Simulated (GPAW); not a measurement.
# The Ti K absorption edge of TiAs: what the core hole does

TiAs in the hexagonal space group P6₃/mmc, with a = 3.680 Å and c = 6.024 Å. The nearest neighbours of the Ti atom in question are six As at 2.60 Å and two Ti at 3.01 Å. The Ti K edge was computed with LDA in GPAW, from dipole transitions into the empty bands. The lines are broadened by a Gaussian of 0.94 eV full width that widens to 3.5 eV at 25 eV.

Both curves are for the same site and scaled to the same mean over the first 20 eV, so a change of the whole doesn't show. Each counts energy from its own Fermi level.

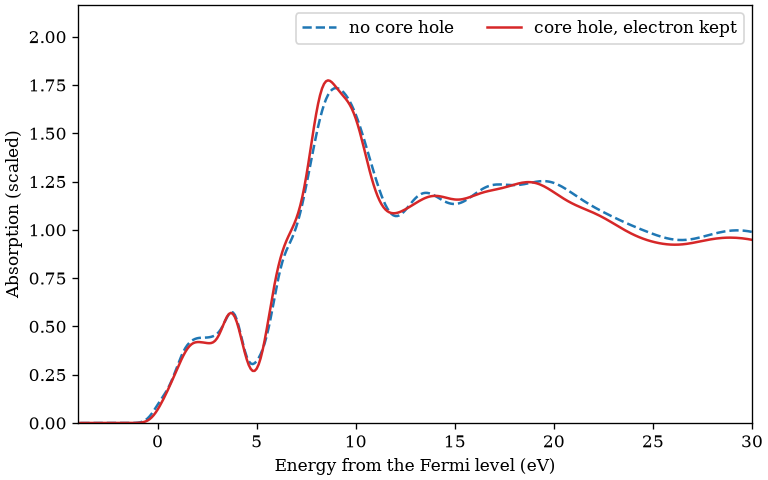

Point by point the curves differ by up to 7 % of the greatest height. A strong maximum moves from 9.0 to 8.6 eV. Quadrupole transitions into the 3d states, which add to the pre-edge, are left out. The holes repeat every 6.4 Å, close enough that they may still act on each other. The cell comes from a calculation, not from diffraction.

What the underlying runs cost (GPAW, LDA, TiAs, cutoff 430 eV), all on 4 MPI ranks of Intel Xeon Platinum 8488C (Sapphire Rapids), shared host:

| run | atoms | k-mesh | spectrum's k-mesh | empty bands | core hole | wall time |
| --- | --- | --- | --- | --- | --- | --- |
| SCF | 4 | 8×8×4 | – | – | – | 17 s |
| core-level spectrum | 4 | 11×11×6 | 8×8×5 | 55 | – | 62 s |
| core-level spectrum | 12 | 5×5×5 | 5×5×5 | 159 | XCH | 5.6 min |
